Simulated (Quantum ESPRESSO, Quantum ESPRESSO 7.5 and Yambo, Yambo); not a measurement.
# Quasiparticle gap of BeTe (F-43m) in Yambo

How does a plane-wave GW calculation on BeTe (F-43m) run from the first input to the gap?

Calculated with Quantum ESPRESSO 7.5 and Yambo 5.3.0; PBE and many-body steps on it, plane waves.

**What was measured.**

- Gap 2.7 eV: absolute (indirect, Gamma to X) gap; bulk crystal (quoted from earlier experiment) (quoted in “The band structure of BeTe - a combined experimental and theoretical study”, 1997, arxiv:cond-mat/9712266).

- Gap 2.8 eV: absolute (indirect, Gamma to X) gap, second literature value; film (quoted from earlier experiment) (quoted in “The band structure of BeTe - a combined experimental and theoretical study”, 1997, arxiv:cond-mat/9712266).

### 1. Set-up

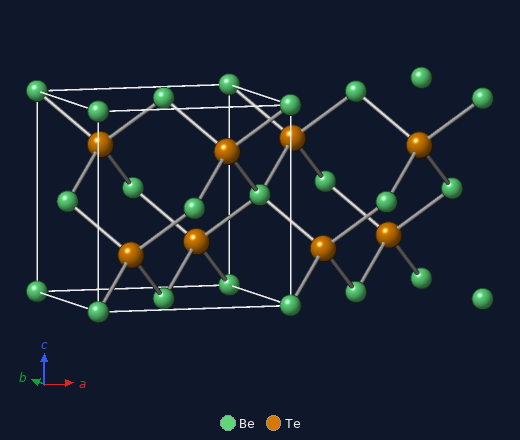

The starting structure, seen slightly off an axis (beryllium green, tellurium orange). 2×1×1 cells are drawn. This picture shows the conventional cell, with its axes. Bonds to atoms that aren't drawn are left out. Some periodic images of atoms are drawn too.

The cell and positions are those that the Materials Project relaxed with its own functionals (PBE, PBE+U or r2SCAN), kept fixed. Spin-orbit coupling is left out unless a step names it.

### 2. Ground state

This step: Quantum ESPRESSO 7.5; DFT, PBE, plane waves, norm-conserving pseudopotentials.

The ground-state density comes first.

Input file pw.in:

```
&control
  calculation = 'scf'
  prefix = 'x'
  outdir = 'o'
  pseudo_dir = 'pseudo'
/
&system
  ibrav = 0
  nat = 2
  ntyp = 2
  ecutwfc = 88.0
  nbnd = 19
  force_symmorphic = .true.
/
&electrons
  conv_thr = 1e-10
  electron_maxstep = 80
  mixing_beta = 0.5
/
ATOMIC_SPECIES
  Be 9.012 Be.upf
  Te 127.6 Te.upf
CELL_PARAMETERS angstrom
  -0.0000000000 2.8314587876 2.8314587876
  2.8314587876 0.0000000000 2.8314587876
  2.8314587876 2.8314587876 0.0000000000
ATOMIC_POSITIONS crystal
  Be 0.0000000000 0.0000000000 0.0000000000
  Te 0.7500000000 0.7500000000 0.7500000000
K_POINTS automatic
  6 6 6 0 0 0
```

Command:

```console
OMP_NUM_THREADS=1 mpirun -n 4 pw.x -nk 4 -in pw.in > pw.out
```

Output:

```text
Program PWSCF v.7.5 starts

     This program is part of the open-source Quantum ESPRESSO suite
     for quantum simulation of materials; please cite
         "P. Giannozzi et al., J. Phys.:Condens. Matter 21 395502 (2009);
         "P. Giannozzi et al., J. Phys.:Condens. Matter 29 465901 (2017);
         "P. Giannozzi et al., J. Chem. Phys. 152 154105 (2020);
     in publications or presentations arising from this work. More details at
     Message from routine setup:
     using ibrav=0 with symmetry is DISCOURAGED, use correct ibrav instead

     G-vector sticks info

     bravais-lattice index     =            0
     lattice parameter (alat)  =       7.5670  a.u.
     unit-cell volume          =     306.3778 (a.u.)^3
     number of atoms/cell      =            2
     number of atomic types    =            2
     number of electrons       =        28.00
     number of Kohn-Sham states=           19
     kinetic-energy cutoff     =      88.0000  Ry
     charge density cutoff     =     352.0000  Ry
     scf convergence threshold =      1.0E-10
     mixing beta               =       0.5000
     number of iterations used =            8  plain     mixing
     Exchange-correlation= PBE
                           (   1   4   3   4   0   0   0)

     celldm(1)=   7.567007  celldm(2)=   0.000000  celldm(3)=   0.000000
     celldm(4)=   0.000000  celldm(5)=   0.000000  celldm(6)=   0.000000

     crystal axes: (cart. coord. in units of alat)
               a(1) = (  -0.000000   0.707107   0.707107 )
               a(2) = (   0.707107   0.000000   0.707107 )
               a(3) = (   0.707107   0.707107   0.000000 )

     reciprocal axes: (cart. coord. in units 2 pi/alat)
               b(1) = ( -0.707107  0.707107  0.707107 )
               b(2) = (  0.707107 -0.707107  0.707107 )
               b(3) = (  0.707107  0.707107 -0.707107 )
     Pseudo is Norm-conserving, Zval =  4.0
     Generated using ONCVPSP code by D. R. Hamann
     Using radial grid of 1358 points,  4 beta functions with:
     Pseudo is Norm-conserving + core correction, Zval = 24.0
     Generated using ONCVPSP code by D. R. Hamann
     Using radial grid of 1294 points,  8 beta functions with:
     Be                4.00     9.01200     Be( 1.00)
     Te               24.00   127.60000     Te( 1.00)

     24 Sym. Ops. (no inversion) found

   Cartesian axes

     site n.     atom                  positions (alat units)
         1        Be     tau(   1) = (   0.0000000   0.0000000   0.0000000  )
         2        Te     tau(   2) = (   1.0606602   1.0606602   1.0606602  )

     number of k points=    16
                       cart. coord. in units 2pi/alat
        k(    1) = (   0.0000000   0.0000000   0.0000000), wk =   0.0092593
        k(    2) = (   0.1178511   0.1178511  -0.1178511), wk =   0.0740741
        k(    3) = (   0.2357023   0.2357023  -0.2357023), wk =   0.0740741
        k(    4) = (  -0.3535534  -0.3535534   0.3535534), wk =   0.0370370
        k(    5) = (   0.2357023   0.0000000  -0.0000000), wk =   0.0555556
        k(    6) = (   0.3535534   0.1178511  -0.1178511), wk =   0.2222222
        k(    7) = (  -0.2357023  -0.4714045   0.4714045), wk =   0.2222222
        k(    8) = (  -0.1178511  -0.3535534   0.3535534), wk =   0.2222222
        k(    9) = (   0.0000000  -0.2357023   0.2357023), wk =   0.1111111
        k(   10) = (   0.4714045   0.0000000  -0.0000000), wk =   0.0555556
     [... 4 further rows ...]
        k(   15) = (  -0.1178511  -0.3535534   0.5892557), wk =   0.2222222
        k(   16) = (  -0.7071068   0.2357023   0.0000000), wk =   0.1111111

     Dense  grid:    34327 G-vectors     FFT dimensions: (  45,  45,  45)

     Initial potential from superposition of free atoms

     starting charge      27.9996, renormalised to      28.0000
     Starting wfcs are   15 randomized atomic wfcs +    4 random wfcs

     per-process dynamical memory:    27.1 Mb

     Self-consistent Calculation

     iteration #  1     ecut=    88.00 Ry     beta= 0.50

     Threshold (ethr) on eigenvalues was too large:
     Diagonalizing with lowered threshold

     total energy              =    -588.95475943 Ry
     estimated scf accuracy    <       0.03227431 Ry

     iteration #  2     ecut=    88.00 Ry     beta= 0.50

     total energy              =    -588.95643516 Ry
     estimated scf accuracy    <       0.00414585 Ry

     iteration #  3     ecut=    88.00 Ry     beta= 0.50

     total energy              =    -588.95666792 Ry
     estimated scf accuracy    <       0.00028314 Ry

     iteration #  4     ecut=    88.00 Ry     beta= 0.50

     total energy              =    -588.95669241 Ry
     estimated scf accuracy    <       0.00001333 Ry

     iteration #  5     ecut=    88.00 Ry     beta= 0.50

     total energy              =    -588.95669469 Ry
     estimated scf accuracy    <       0.00000053 Ry

     iteration #  6     ecut=    88.00 Ry     beta= 0.50

     total energy              =    -588.95669488 Ry
     estimated scf accuracy    <       0.00000001 Ry

     iteration #  7     ecut=    88.00 Ry     beta= 0.50

     total energy              =    -588.95669489 Ry
     estimated scf accuracy    <          4.4E-09 Ry

     iteration #  8     ecut=    88.00 Ry     beta= 0.50

     total energy              =    -588.95669489 Ry
     estimated scf accuracy    <          3.4E-10 Ry

     iteration #  9     ecut=    88.00 Ry     beta= 0.50

     End of self-consistent calculation

          k = 0.0000 0.0000 0.0000 (  4279 PWs)   bands (ev):

  -150.4589-100.4840-100.4840-100.4840 -91.9314 -27.7629 -27.7629 -27.7629
   -27.7508 -27.7508  -3.7514   8.4384   8.4384   8.4384  12.0832  12.0832
    12.0832  12.1482  16.7384

          k = 0.1179 0.1179-0.1179 (  4285 PWs)   bands (ev):

  -150.4589-100.4840-100.4840-100.4840 -91.9314 -27.7621 -27.7621 -27.7621
   -27.7510 -27.7510  -3.4996   6.4828   8.0719   8.0719  11.8896  12.6145
    12.6145  14.1380  17.3592

          k = 0.2357 0.2357-0.2357 (  4272 PWs)   bands (ev):

  -150.4589-100.4840-100.4840-100.4840 -91.9313 -27.7612 -27.7606 -27.7606
   -27.7506 -27.7506  -2.8730   4.0717   7.5445   7.5445  11.6015  13.0798
    13.0798  16.1943  17.7324

          k =-0.3536-0.3536 0.3536 (  4314 PWs)   bands (ev):

     [... further k-points ...]

     highest occupied, lowest unoccupied level (ev):     8.4384   10.4653

!    total energy              =    -588.95669489 Ry
     estimated scf accuracy    <          3.5E-11 Ry

     The total energy is the sum of the following terms:
     one-electron contribution =    -453.99447766 Ry
     hartree contribution      =     210.24226870 Ry
     xc contribution           =     -77.18162023 Ry
     ewald contribution        =    -268.02286570 Ry

     convergence has been achieved in   9 iterations

     XML data file, charge density, pseudopotentials, collected wavefunctions

=------------------------------------------------------------------------------=
   JOB DONE.
=------------------------------------------------------------------------------=
```

Run time: 7 s. Hardware: 4 MPI ranks of Arm Neoverse V1, shared host; peak memory 0.28 GiB; 28 s of CPU time.

Numbers from this step:

```
total energy               : -8013.1641 eV
gap                        : 2.027 eV
k of the valence top       : 0, 0, 0
k of the conduction bottom : 0, -0.5, -0.5
least direct gap           : 3.645 eV
```

The gap is indirect, with the least direct gap 1.62 eV higher.

### 3. Bands along the symmetry lines

The cheap functional maps the bands first; the places of the edges decide which points the dearer methods must see.

Input file pw.in:

```
&control
  calculation = 'bands'
  prefix = 'x'
  outdir = 'o'
  pseudo_dir = 'pseudo'
/
&system
  ibrav = 0
  nat = 2
  ntyp = 2
  ecutwfc = 88.0
  nbnd = 20
  force_symmorphic = .true.
/
&electrons
  conv_thr = 1e-9
  electron_maxstep = 80
  diago_full_acc = .true.
  diago_thr_init = 5e-6
/
ATOMIC_SPECIES
  Be 9.012 Be.upf
  Te 127.6 Te.upf
CELL_PARAMETERS angstrom
  -0.0000000000 2.8314587876 2.8314587876
  2.8314587876 0.0000000000 2.8314587876
  2.8314587876 2.8314587876 0.0000000000
ATOMIC_POSITIONS crystal
  Be 0.0000000000 0.0000000000 0.0000000000
  Te 0.7500000000 0.7500000000 0.7500000000
K_POINTS crystal
  50
  0.00000000 0.00000000 0.00000000 1
  -0.06250000 -0.06250000 0.00000000 1
  -0.12500000 -0.12500000 0.00000000 1
  -0.18750000 -0.18750000 0.00000000 1
  -0.25000000 -0.25000000 0.00000000 1
  -0.31250000 -0.31250000 0.00000000 1
  -0.37500000 -0.37500000 0.00000000 1
  -0.43750000 -0.43750000 0.00000000 1
  -0.50000000 -0.50000000 0.00000000 1
  -0.48437500 -0.48437500 0.03125000 1
  -0.46875000 -0.46875000 0.06250000 1
  -0.45312500 -0.45312500 0.09375000 1
  -0.43750000 -0.43750000 0.12500000 1
  -0.42187500 -0.42187500 0.15625000 1
  -0.40625000 -0.40625000 0.18750000 1
  -0.39062500 -0.39062500 0.21875000 1
  -0.37500000 -0.37500000 0.25000000 1
  -0.37500000 0.00000000 0.37500000 1
  -0.32812500 0.00000000 0.32812500 1
  -0.28125000 0.00000000 0.28125000 1
  -0.23437500 0.00000000 0.23437500 1
  -0.18750000 0.00000000 0.18750000 1
  -0.14062500 0.00000000 0.14062500 1
  -0.09375000 0.00000000 0.09375000 1
  -0.04687500 0.00000000 0.04687500 1
  0.00000000 0.00000000 0.00000000 1
  0.00000000 0.00000000 0.06250000 1
  0.00000000 0.00000000 0.12500000 1
  0.00000000 0.00000000 0.18750000 1
  0.00000000 0.00000000 0.25000000 1
  0.00000000 0.00000000 0.31250000 1
  0.00000000 0.00000000 0.37500000 1
  0.00000000 0.00000000 0.43750000 1
  -0.00000000 -0.00000000 0.50000000 1
  -0.06250000 -0.03125000 0.46875000 1
  -0.12500000 -0.06250000 0.43750000 1
  -0.18750000 -0.09375000 0.40625000 1
  -0.25000000 -0.12500000 0.37500000 1
  -0.31250000 -0.15625000 0.34375000 1
  -0.37500000 -0.18750000 0.31250000 1
  -0.43750000 -0.21875000 0.28125000 1
  -0.50000000 -0.25000000 0.25000000 1
  -0.50000000 -0.28125000 0.21875000 1
  -0.50000000 -0.31250000 0.18750000 1
  -0.50000000 -0.34375000 0.15625000 1
  -0.50000000 -0.37500000 0.12500000 1
  -0.50000000 -0.40625000 0.09375000 1
  -0.50000000 -0.43750000 0.06250000 1
  -0.50000000 -0.46875000 0.03125000 1
  -0.50000000 -0.50000000 0.00000000 1
```

Output:

```text
[banner, memory and clock lines left out]
Program PWSCF v.7.5 starts

     Atomic positions and unit cell read from directory:
     o/x.save/

     Message from routine setup:
     using ibrav=0 with symmetry is DISCOURAGED, use correct ibrav instead

     G-vector sticks info

     bravais-lattice index     =            0
     lattice parameter (alat)  =       7.5670  a.u.
     unit-cell volume          =     306.3778 (a.u.)^3
     number of atoms/cell      =            2
     number of atomic types    =            2
     number of electrons       =        28.00
     number of Kohn-Sham states=           20
     kinetic-energy cutoff     =      88.0000  Ry
     charge density cutoff     =     352.0000  Ry
     Exchange-correlation= PBE
                           (   1   4   3   4   0   0   0)

     celldm(1)=   7.567007  celldm(2)=   0.000000  celldm(3)=   0.000000
     celldm(4)=   0.000000  celldm(5)=   0.000000  celldm(6)=   0.000000

     crystal axes: (cart. coord. in units of alat)
               a(1) = (  -0.000000   0.707107   0.707107 )
               a(2) = (   0.707107   0.000000   0.707107 )
               a(3) = (   0.707107   0.707107   0.000000 )

     reciprocal axes: (cart. coord. in units 2 pi/alat)
               b(1) = ( -0.707107  0.707107  0.707107 )
               b(2) = (  0.707107 -0.707107  0.707107 )
               b(3) = (  0.707107  0.707107 -0.707107 )
     Pseudo is Norm-conserving, Zval =  4.0
     Generated using ONCVPSP code by D. R. Hamann
     Using radial grid of 1358 points,  4 beta functions with:
     Pseudo is Norm-conserving + core correction, Zval = 24.0
     Generated using ONCVPSP code by D. R. Hamann
     Using radial grid of 1294 points,  8 beta functions with:
     Be                4.00     9.01200     Be( 1.00)
     Te               24.00   127.60000     Te( 1.00)

     24 Sym. Ops. (no inversion) found

   Cartesian axes

     site n.     atom                  positions (alat units)
         1        Be     tau(   1) = (   0.0000000   0.0000000   0.0000000  )
         2        Te     tau(   2) = (   1.0606602   1.0606602   1.0606602  )

     number of k points=    50
                       cart. coord. in units 2pi/alat
        k(    1) = (   0.0000000   0.0000000   0.0000000), wk =   0.0400000
        k(    2) = (   0.0000000   0.0000000  -0.0883883), wk =   0.0400000
        k(    3) = (   0.0000000   0.0000000  -0.1767767), wk =   0.0400000
[...]
[... 38 further rows ...]
        k(   49) = (   0.0441942  -0.0000000  -0.7071068), wk =   0.0400000
        k(   50) = (   0.0000000   0.0000000  -0.7071068), wk =   0.0400000

     Dense  grid:    34327 G-vectors     FFT dimensions: (  45,  45,  45)

     The potential is recalculated from file :
     o/x.save/charge-density

     Starting wfcs are   15 randomized atomic wfcs +    5 random wfcs

     Band Structure Calculation

     End of band structure calculation

          k = 0.0000 0.0000 0.0000 (  4279 PWs)   bands (ev):

  -150.4588-100.4840-100.4840-100.4840 -91.9314 -27.7629 -27.7629 -27.7629
   -27.7508 -27.7508  -3.7514   8.4384   8.4384   8.4384  12.0832  12.0832
    12.0832  12.1482  16.7384  18.8475

          k = 0.0000 0.0000-0.0884 (  4288 PWs)   bands (ev):

  -150.4588-100.4840-100.4840-100.4840 -91.9314 -27.7629 -27.7626 -27.7626
   -27.7512 -27.7507  -3.7028   8.1040   8.2469   8.2469  11.9582  12.3498
    12.3498  12.5090  16.8821  17.8902

          k = 0.0000 0.0000-0.1768 (  4280 PWs)   bands (ev):

  -150.4588-100.4840-100.4840-100.4840 -91.9314 -27.7628 -27.7618 -27.7618
   -27.7513 -27.7504  -3.5595   7.3486   7.8013   7.8013  11.7058  13.0178
    13.0178  13.1562  16.6059  17.5977

          k =-0.0000 0.0000-0.2652 (  4264 PWs)   bands (ev):

[...]
k = 0.0000 0.0000-0.3536 (  4256 PWs)   bands (ev):

[...]
k = 0.0000-0.0000-0.4419 (  4260 PWs)   bands (ev):

[...]
k =-0.0000 0.0000-0.5303 (  4276 PWs)   bands (ev):

[...]
k = 0.0000-0.0000-0.6187 (  4272 PWs)   bands (ev):

[...]
k = 0.5303-0.0000-0.5303 (  4272 PWs)   bands (ev):

[...]
k = 0.0000 0.0000 0.0000 (  4279 PWs)   bands (ev):

[...]
k = 0.1326 0.0000-0.7071 (  4260 PWs)   bands (ev):

[...]
k = 0.0884-0.0000-0.7071 (  4258 PWs)   bands (ev):

[...]
k = 0.0442-0.0000-0.7071 (  4258 PWs)   bands (ev):

  -150.4588-100.4840-100.4840-100.4840 -91.9314 -27.7637 -27.7567 -27.7566
   -27.7527 -27.7484  -1.9773   3.4354   5.8247   5.8357  10.5359  11.2155
    17.9953  18.0036  19.8361  21.0507

          k = 0.0000 0.0000-0.7071 (  4264 PWs)   bands (ev):

  -150.4588-100.4840-100.4840-100.4840 -91.9314 -27.7640 -27.7567 -27.7567
   -27.7528 -27.7484  -1.9784   3.4227   5.8607   5.8607  10.4653  11.1494
    18.0844  18.0844  19.9022  21.2690

     XML data file, pseudopotentials, collected wavefunctions
```

Wall time 5.8 s (4 MPI ranks); peak memory 0.24 GiB.

Numbers from this step:

```yaml
gap: 2.027 eV
k_of_the_valence_top: 0, 0, 0
k_of_the_conduction_bottom: -0.5, -0.5, 0
least_direct_gap: 3.645 eV
```

The gap is 2.027 eV, as in the run before at this level.

The electronic bands at the labelled points (eV, zero at the top of the highest filled band):

```csv
point,band 11,band 12,band 13,band 14,band 15,band 16,band 17,band 18
Γ,-12.19,0.00,0.00,0.00,3.64,3.64,3.64,3.71
X,-10.42,-5.02,-2.58,-2.58,2.03,2.71,9.65,9.65
U,-10.44,-4.67,-3.78,-2.17,2.75,5.28,7.86,8.13
jump to K,-10.44,-4.67,-3.78,-2.17,2.75,5.28,7.86,8.13
Γ,-12.19,0.00,0.00,0.00,3.64,3.64,3.64,3.71
L,-10.89,-5.43,-1.10,-1.10,3.05,4.62,4.62,7.84
W,-10.39,-4.50,-3.60,-3.12,5.30,5.54,5.60,6.15
X,-10.42,-5.02,-2.58,-2.58,2.03,2.71,9.65,9.65
```

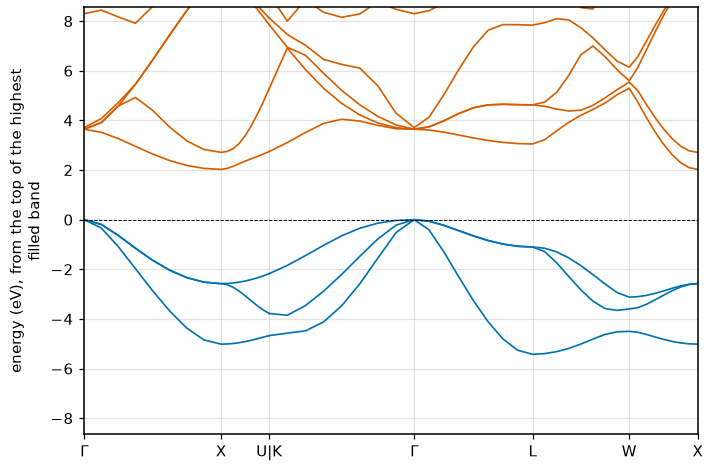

Electronic bands along the path; lines of filled and empty bands in two colours.

(Part 1 of 3 ends here.)

[Paths, hosts, dates, memory and timing lines, banners, echoed tables and standing remarks are left out of the program output.]

[Logs are printed without paths, hosts, clocks, repeated set-up lines and the standing remarks that a program may print on its own settings, such as how far it seeks lower states.]

[Runs of the session that timed out or met a known fault of the program may be left out.]

[Hosts, paths, dates, database ids (printed as entryN), source tags and the programs' standing remarks are cut or masked in the printed files.]
